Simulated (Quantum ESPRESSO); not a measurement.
Two runs for the O K edge of atom 3 in Bi2O3 (P-3m1). Run A: Quantum ESPRESSO XSpectra, LDA, full core hole (charged cell), 15-atom cell with 6.7 Å between holes, 4×4×4 k points, dipole transitions, Lorentzian half width 0.4 eV, without spin-orbit coupling. Run B differs in one choice.

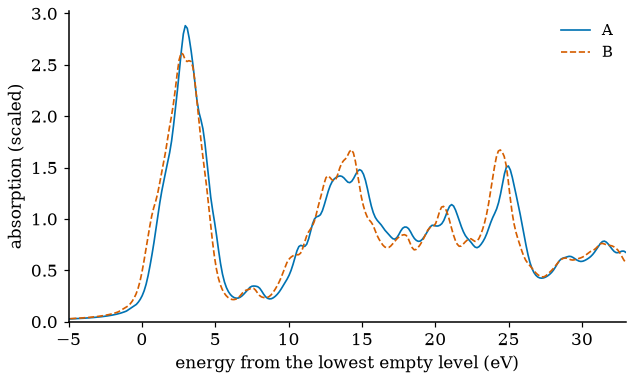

Energy from the lowest empty level; intensity scaled to a mean of 1 over the first 20 eV.

What was changed?
a) the size of the supercell
b) the radius of the reconstruction
c) the volume of the cell
d) the broadening

(a): run B changes the supercell atoms from 15 to 5, and the k mesh follows the cell. Against the first run the r.m.s. difference is 15 %. The highest intensity below 16 eV goes from 3.0 eV (2.88) to 2.7 eV (2.62). Other settings could leave a like mark; this is the one that was changed.

Wall times in the study that this comes from, which may hold more runs than are used here (LDA, Bi2O3, cutoff 50 Ry), all on 4 MPI ranks of Intel Xeon Platinum 8488C (Sapphire Rapids), shared host:

| program | run | atoms | k-mesh | core hole | wall time |
| --- | --- | --- | --- | --- | --- |
| Quantum ESPRESSO's pw.x | SCF | 5 | 8×8×5 | – | 27 s |
| Quantum ESPRESSO's pw.x | SCF | 15 | 4×4×4 | FCH | 1.8 min |
| Quantum ESPRESSO's xspectra.x | absorption spectrum | 15 | 4×4×4 | FCH | 3.8 min |
| Quantum ESPRESSO's pw.x | SCF (altered settings) | 5 | 5×5×3 | FCH | 12 s |
| Quantum ESPRESSO's xspectra.x | absorption spectrum (altered settings) | 5 | 7×7×4 | FCH | 57 s |

Each time is that of one step. Some steps read the files of earlier runs, which need not all be listed here.

[Hosts, paths, dates, database ids (printed as entryN), source tags and the programs' standing remarks are cut or masked in the printed files.]

[Lists of maxima count a maximum above −3 eV only where it reaches 4 % of the highest in the window and stands out from its surroundings by 2 % of it (1.5 % where it reaches 55 %); shoulders and weaker maxima are passed over, and of the rest the first, up to two pre-edge ones and the few strongest are named.]

[This study's Quantum ESPRESSO runs used version 7.5.]
